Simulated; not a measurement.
# Formation energy and levels of the substitutional impurity Cl_O in SnO2 (P4_2/mnm)

Wanted: the transition levels of a substitutional impurity in SnO2 (P4_2/mnm), from a cell of 72 host atoms with 1 O taken out and 1 Cl put in.

Calculated with an electronic-structure code; place-levels on r2SCAN runs: charge-transition levels and formation energies with image-charge correction and potential alignment at the atomic sites; PAW set soft_1.

Experimental background.

“Effect of Cu F Co-doping on the Properties of AgSnO2 Contact” (2019, pmc:6679235) quotes from earlier work for SnO2, rutile (undoped SnO2, literature value): band gap (band gap of intrinsic SnO2, quoted experimental value) 3.6 eV [Literature value cited in passing in the theory part; measurement method, temperature and …].

## (1) Set-up

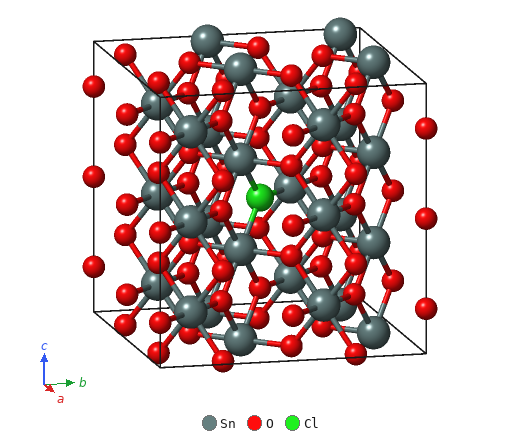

The cell as given, slightly off an axis (tin teal, oxygen red, chlorine green). Bonds to atoms that aren't drawn are left out. Some periodic images of atoms are drawn too.

The cell holds 72 atoms: 24 Sn, 47 O and 1 Cl. Cell: a = 9.516 Å, b = 9.516 Å, c = 9.602 Å, α = 90.0°, β = 90.0°, γ = 90.0°. It derives from SnO2 (space group P4_2/mnm). Nearest the centre at fractional (0.403, 0.597, 0.500): Cl28 at 0.00 Å, Sn25 at 2.06 Å, Sn62 at 2.07 Å, Sn68 at 2.07 Å, O45 at 2.61 Å, O65 at 2.92 Å, O71 at 2.92 Å, O30 at 2.92 Å.

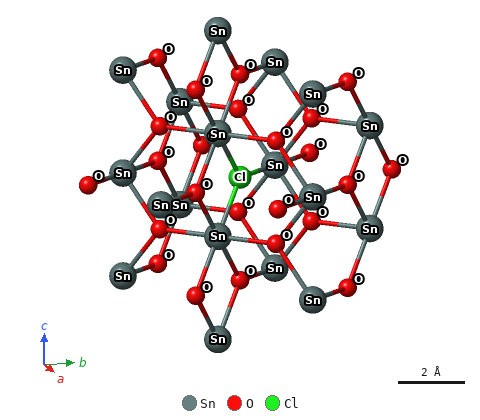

The atoms within 5 Å of the centre.

Coordinates:

```xyz
72
Lattice="9.5155 0.0000 0.0000 0.0000 9.5155 0.0000 0.0000 0.0000 9.6020" Properties=species:S:1:pos:R:3 pbc="T T T"
Sn    2.3789    2.3789    1.6003
Sn    0.0000    0.0000    0.0000
O     0.9233    3.8345    1.6003
O     3.8345    0.9233    1.6003
O     1.4556    1.4556    0.0000
O     3.3022    3.3022    0.0000
Sn    2.3789    2.3789    4.8010
Sn    0.0000    0.0000    3.2007
O     0.9233    3.8345    4.8010
O     3.8345    0.9233    4.8010
O     1.4556    1.4556    3.2007
O     3.3022    3.3022    3.2007
Sn    2.3789    2.3789    8.0017
Sn    0.0000    0.0000    6.4014
O     0.9233    3.8345    8.0017
O     3.8345    0.9233    8.0017
O     1.4556    1.4556    6.4014
O     3.3022    3.3022    6.4014
Sn    2.3789    7.1366    1.6003
Sn    0.0000    4.7578    0.0000
O     0.9233    8.5922    1.6003
O     3.8345    5.6810    1.6003
O     1.4556    6.2134    0.0000
O     3.3022    8.0599    0.0000
Sn    2.3789    7.1366    4.8010
Sn    0.0000    4.7578    3.2007
O     0.9233    8.5922    4.8010
Cl    3.8345    5.6810    4.8010
O     1.4556    6.2134    3.2007
O     3.3022    8.0599    3.2007
Sn    2.3789    7.1366    8.0017
Sn    0.0000    4.7578    6.4014
O     0.9233    8.5922    8.0017
O     3.8345    5.6810    8.0017
O     1.4556    6.2134    6.4014
O     3.3022    8.0599    6.4014
Sn    7.1366    2.3789    1.6003
Sn    4.7578    0.0000    0.0000
O     5.6810    3.8345    1.6003
O     8.5922    0.9233    1.6003
O     6.2134    1.4556    0.0000
O     8.0599    3.3022    0.0000
Sn    7.1366    2.3789    4.8010
Sn    4.7578    0.0000    3.2007
O     5.6810    3.8345    4.8010
O     8.5922    0.9233    4.8010
O     6.2134    1.4556    3.2007
O     8.0599    3.3022    3.2007
Sn    7.1366    2.3789    8.0017
Sn    4.7578    0.0000    6.4014
O     5.6810    3.8345    8.0017
O     8.5922    0.9233    8.0017
O     6.2134    1.4556    6.4014
O     8.0599    3.3022    6.4014
Sn    7.1366    7.1366    1.6003
Sn    4.7578    4.7578    0.0000
O     5.6810    8.5922    1.6003
O     8.5922    5.6810    1.6003
O     6.2134    6.2134    0.0000
O     8.0599    8.0599    0.0000
Sn    7.1366    7.1366    4.8010
Sn    4.7578    4.7578    3.2007
O     5.6810    8.5922    4.8010
O     8.5922    5.6810    4.8010
O     6.2134    6.2134    3.2007
O     8.0599    8.0599    3.2007
Sn    7.1366    7.1366    8.0017
Sn    4.7578    4.7578    6.4014
O     5.6810    8.5922    8.0017
O     8.5922    5.6810    8.0017
O     6.2134    6.2134    6.4014
O     8.0599    8.0599    6.4014
```

Screening for the image-charge correction: ε∞ = (4.60, 4.60, 4.91), ε0 = (13.48, 13.48, 10.42), from a response run on this crystal (DFPT, PBEsol) at that run's own cell.

The cell's shortest repeat is 9.5 Å.

## (2) What was run first

Levels follow from differences of total energies between charge states, each relaxed by itself.

Each atom starts 0.05 Å or so off its site in a random direction: a symmetric start keeps its symmetry, and would miss off-centre moves and Jahn–Teller distortions. Forces are taken at one point at (¼, ¼, ¼). The cell holds 1 electron more than the neutral one, with a uniform background that keeps it neutral on the whole.

The sampling was tested on the host first: at the k-points planned (1x1x1 shifted 0.25 0.25 0.25) its energy lies 0.000 eV an atom from the dense-mesh value, under the bound of 0.02 eV set for this test; that bounds the host's error, not the defect's.

One state's input; the others differ in charge, spin, start and seed, and in occupations where the table says so.

Contents of qm1.relax/input.yaml:

```yaml
crystal:
  lattice:
    - [4.75775154, 0.0, 0.0]
    - [0.0, 4.75775154, 0.0]
    - [0.0, 0.0, 3.20068146]
  atoms:
    - { symbol: Sn, position: [0.5, 0.5, 0.5] }
    - { symbol: Sn, position: [0.0, 0.0, 0.0] }
    - { symbol: O, position: [0.19405723, 0.80594277, 0.5] }
    - { symbol: O, position: [0.80594277, 0.19405723, 0.5] }
    - { symbol: O, position: [0.30594277, 0.30594277, 0.0] }
    - { symbol: O, position: [0.69405723, 0.69405723, 0.0] }
  supercell: [2, 2, 3]
  defects: [{ substitution: { at: 27, symbol: Cl } }]
total_charge: -1
basis:
  ecutwfc: 500
  xc_grid: 2
hamiltonian:
  xc: r2scan
  pseudopotentials: { kind: paw, paw: { folder: soft_1 } }
kpoints:
  mp_grid: { grid: [1, 1, 1], shift: [0.25, 0.25, 0.25] }
scf:
  occupations: { method: fixed }
  max_iter: 100
output:
  forces: true
  charged_corrections: { epsilon: [4.6, 4.6, 4.91], static_epsilon: [13.48, 13.48, 10.42] }
relax:
  f_tol: 0.02
  max_steps: 80
  random_displacement: { amplitude: 0.05, seed: 1007 }
checkpoint:
  write: "../qm1.relax.run"
  compress: false
  write_wavefunctions: true
  write_every: 100000
```

Launch:

```
dft run input.yaml --threads 4 --pin off --max-ram 15073MiB --backend cpu --events-out ev --progress --plain --runs-dir out
```

The relaxed structure is kept and the sampling changed to a 2×2×2 shifted mesh.

The run of this state that the levels use, under r2SCAN:

Contents of qm1.point/input.yaml:

```yaml
crystal:
  checkpoint: "../qm1.relax.run"
  host: checkpoint
total_charge: -1
basis:
  ecutwfc: 500
  xc_grid: 2
hamiltonian:
  xc: r2scan
  pseudopotentials: { kind: paw, paw: { folder: soft_1 } }
kpoints:
  mp_grid: { grid: [2, 2, 2], shift: [0.5, 0.5, 0.5] }
scf:
  occupations: { method: fermi_dirac, width: 0.01 }
  max_iter: 100
output:
  forces: true
  eigenvalues: true
  charged_corrections:
    epsilon: [4.6, 4.6, 4.91]
    static_epsilon: [13.48, 13.48, 10.42]
    defect_position: [0.402971, 0.597029, 0.5]
  eigenstates: { localisation: true }
  populations: true
  band_densities: [{ bands: [v1, v1] }, { bands: [c1, c1] }]
  write_density: true
  write_potential: true
  volumetric_format: npy
checkpoint:
  read: "../qm1.relax.run"
  write: "../qm1.point.run"
  compress: false
  write_wavefunctions: false
  write_every: 100000
```

Relaxations under r2SCAN at one point at (¼, ¼, ¼); times on 4 threads of Intel Xeon Platinum 8259CL at 2.50GHz (Skylake/Cascade Lake), shared host:

| charge | moment (μB) | occupations | outcome | steps | largest displacement against the far atoms (Å) | time |
| --- | --- | --- | --- | --- | --- | --- |
| −1 | 0 | fixed | converged | 6 | 0.37 | 3.7 min |
| 0 | 1 | fixed | converged | 6 | 0.37 | 7.9 min |
| +1 | 0 | fixed | converged | 6 | 0.36 | 3.4 min |

Single points under r2SCAN at a 2×2×2 shifted mesh; times on 4 threads of Intel Xeon Platinum 8259CL at 2.50GHz (Skylake/Cascade Lake), shared host:

| charge | moment (μB) | occupations | outcome | time |
| --- | --- | --- | --- | --- |
| −1 | 0 | fermi-dirac | converged | 4.2 min |
| 0 | 1 | fermi-dirac | converged | 7.7 min |
| +1 | 0 | fermi-dirac | converged | 2.8 min |

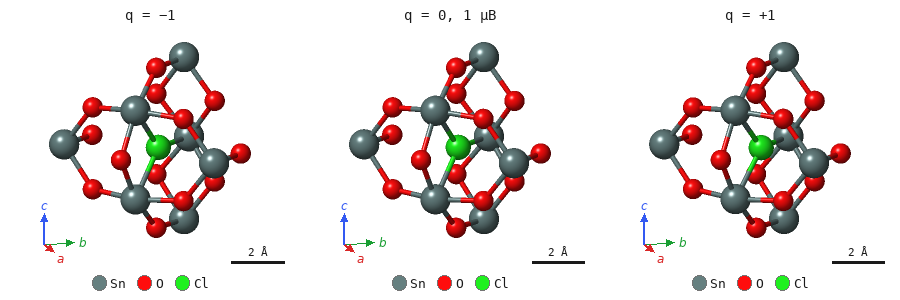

The structures near the centre after relaxation with r2SCAN, by charge.

Distances (Å) from Cl28 to the nearest atoms after relaxation with r2SCAN:

| charge | moment (μB) | 1. | 2. | 3. | 4. | 5. | 6. |
| --- | --- | --- | --- | --- | --- | --- | --- |
| −1 | 0 | Sn 2.35 | Sn 2.41 | Sn 2.41 | O 2.74 | O 2.91 | O 2.91 |
| 0 | 1 | Sn 2.35 | Sn 2.40 | Sn 2.40 | O 2.73 | O 2.91 | O 2.91 |
| +1 | 0 | Sn 2.35 | Sn 2.40 | Sn 2.40 | O 2.73 | O 2.86 | O 2.87 |

## (3) place-levels, r2SCAN

A charged cell interacts with its images and the background, and its potential has another zero than the host's. place-levels removes the first by a point-charge model, screened by the static dielectric constant since the ions have relaxed around the charge, and the second by comparing potentials at atoms far from the defect.

The host is a run of the defect-free crystal in the same cutoffs, grids and k-points, so that basis and sampling errors cancel in part in the differences. The host is run in a cell of 6 atoms on a matching mesh. Its band edges are searched through the zone by a band path, so the gap is smaller than, or equal to, that on the mesh. Chemical potentials are energies per atom of O (O2 molecule) and Cl (Cl2 molecule), run with the same functional and cutoff.

Contents of levels.point.yaml:

```yaml
host:
  run: host.point.run
states: [qm1.point.run, q0_M1.point.run, qp1.point.run]
geometry_from:
  qm1.point.run: qm1.relax.run
  q0_M1.point.run: q0_M1.relax.run
  qp1.point.run: qp1.relax.run
  host.point.run: host.relax.run
chemical_potentials:
  O:
    energy: -565.989614
    dataset: <sha256 of the dataset>
  Cl:
    energy: -1083.515636
    dataset: "<sha256 of the dataset>"
epsilon: [4.6, 4.6, 4.91]
static_epsilon: [13.48, 13.48, 10.42]
vertical:
  - { from: qm1.point.run, to: qm1.point_neutral.run }
  - { from: qp1.point.run, to: qp1.point_neutral.run }
```

Launch:

```
dft place-levels levels.point.yaml -- --threads 4 --pin off --max-ram 15073MiB
```

Numbers of over 12 decimals in the logs are rounded to 6 here.

Log:

```text
[... repeated set-up lines and file paths are left out, and long positions are rounded to six places ...]
(+1/0) 1.812 eV above the valence edge (+2.677 eV without the band-filling correction), in the conduction band; not on the lower envelope
(0/-1) 1.795 eV above the valence edge (+2.877 eV without the band-filling correction), 0.000 eV under the conduction edge; not on the lower envelope
(+1/-1) 1.804 eV above the valence edge (+2.777 eV without the band-filling correction), in the conduction band: charges between them are lowest nowhere
formation energy of charge +1: +1.858 eV with the Fermi level at the valence edge
formation energy of charge 0: +3.670 eV with the Fermi level at the valence edge
formation energy of charge -1: +5.465 eV with the Fermi level at the valence edge
vertical -1 to 0: no energy, since no alignment is typed
  the change from vertical[0].from (qm1.point.run) to vertical[0].to (qm1.point_neutral.run): by its potential at epsilon [4.6, 4.6, 4.91] it stands at 0.412 0.592 0.500, with an rms radius of about 6.9 Å (4.0 4.0 4.0 Å across the planes of the cell's [...]
vertical +1 to 0: no energy, since no alignment is typed
  the change from vertical[1].from (qp1.point.run) to vertical[1].to (qp1.point_neutral.run): by its potential at epsilon [4.6, 4.6, 4.91] it stands at 0.409 0.611 0.499, with an rms radius of about 6.9 Å (3.9 4.1 4.0 Å across the planes of the cell's [...]
  edges by r2scan, gap 1.795 eV; the host is sampled to repeats of 26.91 Å
  the defect's cells are sampled to repeats of 26.91 Å, like sampling
  charge +1: -172755.4190 eV with its correction of +0.326 eV, at epsilon [13.48, 13.48, 10.42], aligned at sites: +0.1537 eV, mean over 39 atomic sites at or beyond 4.76 Å from the defect at [0.4030, 0.5970, 0.5000], with +0.000000 for the charge's moments [...]
  charge 0: +0.000 eV for its dipole among its images, +0.000 omitted
  charge -1: -172731.9972 eV with its correction of -0.145 eV, at epsilon [13.48, 13.48, 10.42], aligned at sites: +0.3171 eV, mean over 39 atomic sites at or beyond 4.76 Å from the defect at [0.4030, 0.5970, 0.5000], with +0.000000 for the charge's moments [...]
  of states[2] (qp1.point.run): it parts from the run at its places by a charge that spreads by about 4.1 Å along one vector (1.6 Å or more is wide), by its potential at epsilon [4.6, 4.6, 4.91], taken for that of held ions (one typed too small widens it), [...]
  of states[1] (q0_M1.point.run): a band-filling correction moves a carrier to the host's band edge, which changes its energy by -0.866 eV; its displacements don't fall off away from the defect: farther atoms stand 0.064 Å off the host's places. [...]
  of states[0] (qm1.point.run): it parts from the run at its places by a charge that spreads by about 4 Å along one vector (1.6 Å or more is wide), by its potential at epsilon [4.6, 4.6, 4.91], taken for that of held ions (one typed too small widens it), [...]
  of vertical[0].from (qm1.point.run): its displacements don't fall off away from the defect: farther atoms stand 0.065 Å off the host's places. [...]
  of vertical[0].to (qm1.point_neutral.run): its displacements don't fall off away from the defect: farther atoms stand 0.065 Å off the host's places. [...]
  of vertical[1].from (qp1.point.run): its displacements don't fall off away from the defect: farther atoms stand 0.062 Å off the host's places. [...]
  of vertical[1].to (qp1.point_neutral.run): its displacements don't fall off away from the defect: farther atoms stand 0.062 Å off the host's places. [...]
```

Elapsed: 0.59 s, on 4 threads of Intel Xeon Platinum 8259CL at 2.50GHz (Skylake/Cascade Lake), shared host.

Levels between the charges placed, in eV above the valence top:

|  | gap (eV) | (+1/0) | (0/−1) |
| --- | --- | --- | --- |
| r2SCAN | 1.80 | 1.81 | 1.80 |

Corrections by state:

| charge | moment (μB) | image terms and alignment (eV) | band filling (eV) | ε used | over the lowest of its charge, as the program ranks them, band filling apart (eV) |
| --- | --- | --- | --- | --- | --- |
| +1 | 0.0 | 0.326 | - | principal values (10.42, 13.48, 13.48) | 0.000 |
| 0 | 1.0 | 0.000 | -0.866 | - | 0.000 |
| −1 | 0.0 | -0.145 | -1.947 | principal values (10.42, 13.48, 13.48) | 0.000 |

The charged structures listed were also run neutral, and place-levels reads from each pair, by the potential or the spins, how wide the charge is by which they differ; that can be the carrier of either run.

| charge | rms radius (Å) | spread where it is widest against the cell (Å) | wide from (Å) | reading |
| --- | --- | --- | --- | --- |
| +1 | 6.9 | 4.05 | 1.65 | wide |
| −1 | 6.9 | 4.03 | 1.65 | wide |

The neutral runs of these pairs need not share the spin of the lowest neutral state, and very wide values only mean spread over the cell.

From the program's caveats on the states, each cut to its opening words:

- charge +1: it parts from the run at its places by a charge that spreads by about 4.1 Å along one vector (1.6 Å or more is wide), by its potential at epsilon [4.6, 4.6, [...]
- charge +1: its displacements don't fall off away from the defect: farther atoms stand 0.062 Å off the host's places
- charge 0 (1 μB): a band-filling correction moves a carrier to the host's band edge, which changes its energy by -0.866 eV
- charge 0 (1 μB): its displacements don't fall off away from the defect: farther atoms stand 0.064 Å off the host's places
- charge 0 (1 μB): flagged: stability check not made
- charge −1: it parts from the run at its places by a charge that spreads by about 4 Å along one vector (1.6 Å or more is wide), by its potential at epsilon [4.6, 4.6, [...]
- charge −1: a band-filling correction moves a carrier to the host's band edge, which changes its energy by -1.947 eV
- charge −1: its displacements don't fall off away from the defect: farther atoms stand 0.065 Å off the host's places

Chemical potentials of the elements' reference phases, run alike. Formation energy by charge state (elemental references; gap 1.80 eV):

| charge | at valence top (eV) | at conduction bottom (eV) | correction included (eV) |
| --- | --- | --- | --- |
| +1 | 1.86 | 3.65 | 0.33 |
| 0 | 3.67 | 3.67 | -0.87 |
| −1 | 5.46 | 3.67 | -2.09 |

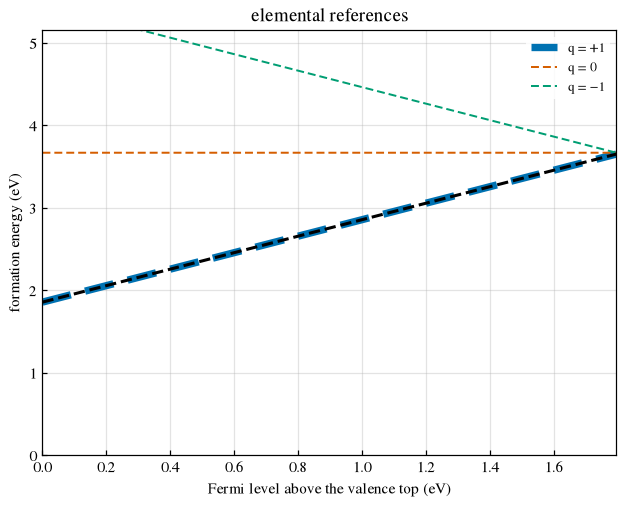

Formation energy against Fermi level; the thick line follows the lowest charge state.

The charge transition levels (eV, zero at the valence-band top of the host):

|  | conduction bottom | valence top |
| --- | --- | --- |
| Cl_O | 1.80 | 0.00 |

|  | level | energy (eV) |
| --- | --- | --- |
| Cl_O | (+1/−1) | 1.80 |

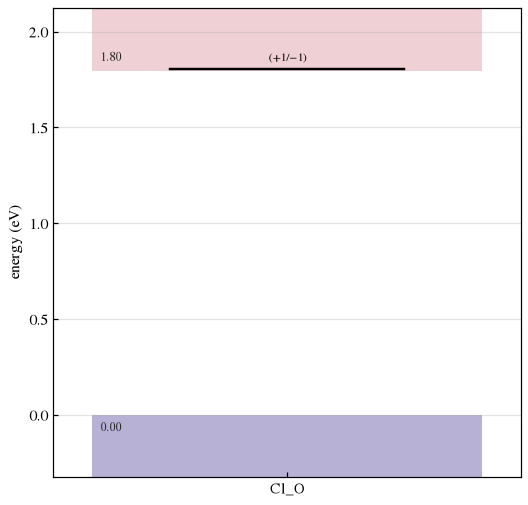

Charge transition levels. Shaded: valence and conduction bands.

## (4) Effect of the sampling

The relaxations' own energies give the levels at their sampling, for comparison.

Contents of levels.relax_mesh.yaml:

```yaml
host:
  run: host.relax.run
states: [qm1.relax.run, q0_M1.relax.run, qp1.relax.run]
chemical_potentials:
  O:
    energy: -565.989614
    dataset: <sha256 of the dataset>
  Cl:
    energy: -1083.515636
    dataset: "<sha256 of the dataset>"
```

Launch:

```
dft place-levels levels.relax_mesh.yaml -- --threads 4 --pin off --max-ram 15073MiB
```

Log:

```text
[...]
formation energy of charge +1: +1.858 eV with the Fermi level at the valence edge
formation energy of charge 0: +3.671 eV with the Fermi level at the valence edge
formation energy of charge -1: +5.466 eV with the Fermi level at the valence edge
  edges by r2scan, gap 1.795 eV; the host is sampled to repeats of 13.46 Å
[... the lines on each state left out ...]
```

The job ended after 0.21 s (4 threads).

Levels between neighbouring charges, in eV above the valence top:

|  | gap (eV) | (+1/0) | (0/−1) |
| --- | --- | --- | --- |
| one point at (¼, ¼, ¼) | 1.80 | 1.81 | 1.80 |
| a 2×2×2 shifted mesh | 1.80 | 1.81 | 1.80 |

Going from one point at (¼, ¼, ¼) to a 2×2×2 shifted mesh moves formation energies against the elements by up to 0.00 eV; band-filling terms, which differ between samplings, are in these energies.

## (5) What came out

```json
{"gap of the host": "1.80 eV (r2SCAN)", "level (plus 1/0)": "1.81 eV above the valence top, past the conduction bottom, not a change between lowest states (2.68 eV above the valence top without the band-filling term)", "level (0/minus 1)": "1.80 eV above the valence top, at the conduction bottom, not a change between lowest states (2.88 eV above the valence top without the band-filling term)", "lowest of the charges placed, just above the valence top (0.02 eV)": "+1", "lowest of the charges placed, just below the conduction bottom (0.02 eV)": "+1", "lowest formation energy at mid-gap of the charges run, elemental references": "2.76 eV"}
```

**Reading.** Of the charges placed (−1, 0 and +1), +1 is the lowest from 0.02 eV above the valence top to 0.02 eV below the conduction bottom, a gap of 1.80 eV. Charges above +1 were not placed, so these runs say nothing of levels that involve them. States placed: +1 at 0 μB; 0 at 1 μB; −1 at 0 μB. Other spin states or structures, where not listed, weren't placed. The program finds carriers beyond a band edge of the host and adds a band-filling term at charge −1 (-1.95 eV) and 0 (-0.87 eV); steps to such a charge show no bound level, and a defect level inside a band would be read the same way. Cl is taken at its element; compounds, which aren't counted here, bound the chemical potentials and would shift these formation energies. Going from one point at (¼, ¼, ¼) to a 2×2×2 shifted mesh moves formation energies against the elements by up to 0.00 eV; band-filling terms, which differ between samplings, are in these energies. Keep in mind: r2SCAN makes the gap too small and tends to spread out bound carriers; where a gas molecule sets a chemical potential or the host's formation energy, its binding is uncorrected; spin–orbit coupling, which can matter with heavy atoms, is left out.

Comparison with the measured values:

| quantity | measured | r2SCAN |
| --- | --- | --- |
| band gap (least gap of the host) (eV) | 3.6 | 1.80 (-1.80 eV) |

Measured values from pmc:6679235 (2019).

How well it matches: The band gap is off by -1.80 eV. Local and semilocal functionals usually give gaps below the measured ones. Spin-orbit coupling, left out here, can change the gap with such heavy elements. Zero-point and thermal motion shift the measured gap.

[Logs are printed without paths, hosts, clocks, repeated set-up lines and the standing remarks that a program may print on its own settings, such as how far it seeks lower states.]

[Hosts, paths, dates, database ids (printed as entryN), source tags and the programs' standing remarks are cut or masked in the printed files.]

[Where a table of states has a column of steps, it counts the stored structures, which are thinned; the runs took as many ionic steps or more.]

[A defect's name tells the site on which it was built; relaxed atoms can leave that site.]

[For some hosts the program warned that the k-mesh of the response run may be too coarse for force constants and the static dielectric constant; such warnings are not shown here.]
